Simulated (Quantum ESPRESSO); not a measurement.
# How the atoms of BaTe vibrate

BaTe, cubic, space group Pm3̄m (No. 221). The arrows show how the atoms move in one of the vibrations at the zone centre; half a period later all arrows turn round. Modes computed with LDA in Quantum ESPRESSO (a plane-wave cutoff of 544 eV and 6 × 6 × 6 k-points), at the computed lattice constants.

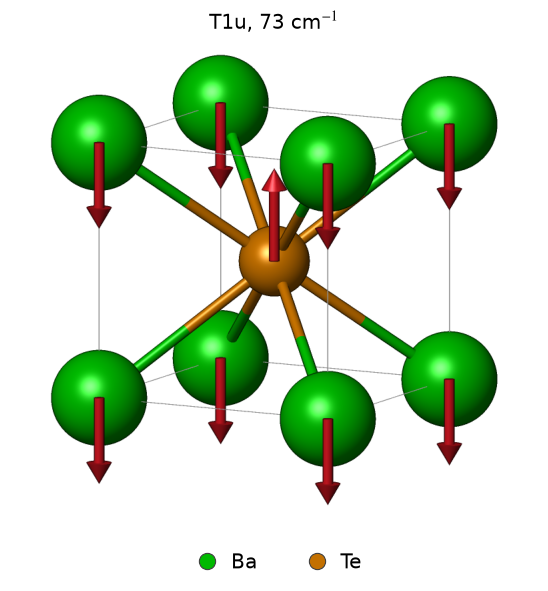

The T1u mode at 73 cm⁻¹ is threefold, so the motion can also point elsewhere; in it the Te and Ba atoms move against each other, Te 1.1 times as far as Ba, the inverse of their mass ratio. For polar vibrations these are the transverse frequencies; the longitudinal partner, which the crystal's own electric field lifts, lies higher.

This is not the usual form of BaTe, which has the space group Fm3̄m.

Measured cost of this study's runs, whether or not they are used above (LDA, BaTe, 2 atoms, k-mesh 6×6×6, cutoff 40 Ry), on shared hosts:

| program | run | hardware | wall time |
| --- | --- | --- | --- |
| Quantum ESPRESSO's pw.x | SCF | 4 MPI ranks of Arm Neoverse V2 | 5 s |
| Quantum ESPRESSO's ph.x | phonons by linear response | 4 MPI ranks of Arm Neoverse V2 | 41 s |
| Quantum ESPRESSO's dynmat.x | zone-centre modes, IR and Raman | 1 thread of Arm Neoverse V2 | 0.47 s |

Each time is that of one step. Some steps read the files of earlier runs, which need not all be listed here.

[This study's Quantum ESPRESSO runs used version 7.5.]
